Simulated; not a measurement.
# CuCl: gap against strain, [001]

CuCl in the cubic space group F4̄3m; a = 5.357 Å. The plane perpendicular to [001] was stretched or squeezed and the cell left free along [001], as in a thin film on a substrate; bands by the unnamed code with r²SCAN. The gap is that between the band edges, searched over the whole zone.

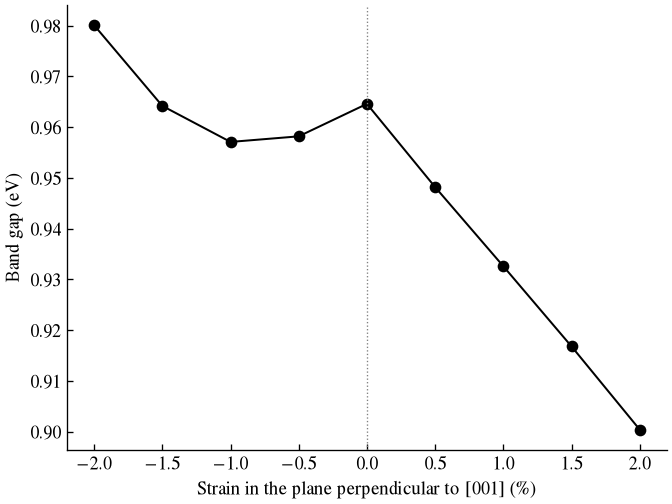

The gap is 0.96 eV without strain. At 0.5 % of compression it narrows by 6 meV, at 0.5 % of stretching it narrows by 16 meV. The two slopes differ since strain splits band edges that are degenerate in the cubic crystal. The gap itself is probably too small, as r²SCAN gaps mostly are.

Unless a measurement is named, the values are calculated.

Wall times in the study that this comes from, which may hold more runs than are used here (unnamed code, r2SCAN, CuCl, 2 atoms, cutoff 500 eV), all on 4 threads of Arm Neoverse V1, shared host:

| run | k-mesh | dense mesh | runs | wall time |
| --- | --- | --- | --- | --- |
| SCF | 6×6×6 | – | 1 | 2.1 s |
| cell relaxation | 9×9×9 | – | 2 | 19 s each |
| relaxation of atoms | 9×9×9 | – | 18 | 11 to 24 s each |
| SCF, dense-mesh levels and bands, from a saved state | 9×9×9 | 10×10×10 | 1 | 7.1 s |
| SCF and states at listed k-points, from a saved state | 9×9×9 | – | 9 | 5.8 to 6.1 s each |
| SCF, dense-mesh levels and bands, from a saved state | 9×9×9 | 12×12×12 | 8 | 8.7 to 9 s each |

Each time is that of one step. Some steps read the files of earlier runs, which need not all be listed here.
